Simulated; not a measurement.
# C on the O site in SnO₂: how the atoms around it move

C on the O site in SnO₂, a crystal with space group P4₂/mnm: neutral, in a supercell of 36 atoms. The atoms were relaxed with LDA.

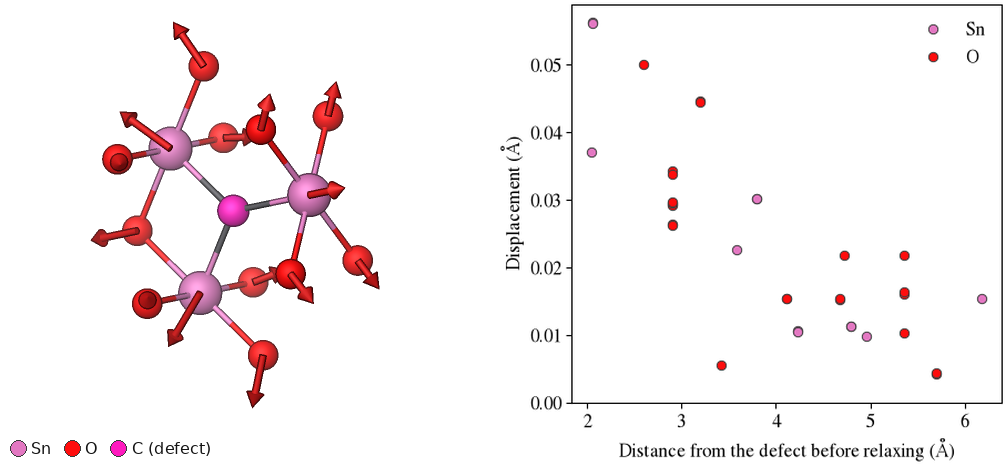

Left: the surroundings of the defect before relaxing, with arrows 27 times as long as the displacements. Right: how far each other atom moves.

The nearest neighbours of the C atom are three Sn. Their distance from it grows from 2.05 to 2.10 Å on average. The largest displacement of another atom is 0.06 Å; beyond 3.3 Å, half the shortest distance between a defect and its periodic image, no atom moves by more than 0.04 Å.

The run (relaxation of atoms, LDA, Sn12CO23, 36 atoms, k-mesh 1×1×1, cutoff 420 eV) took 14 s on 2 threads of Arm Neoverse V2, shared host.
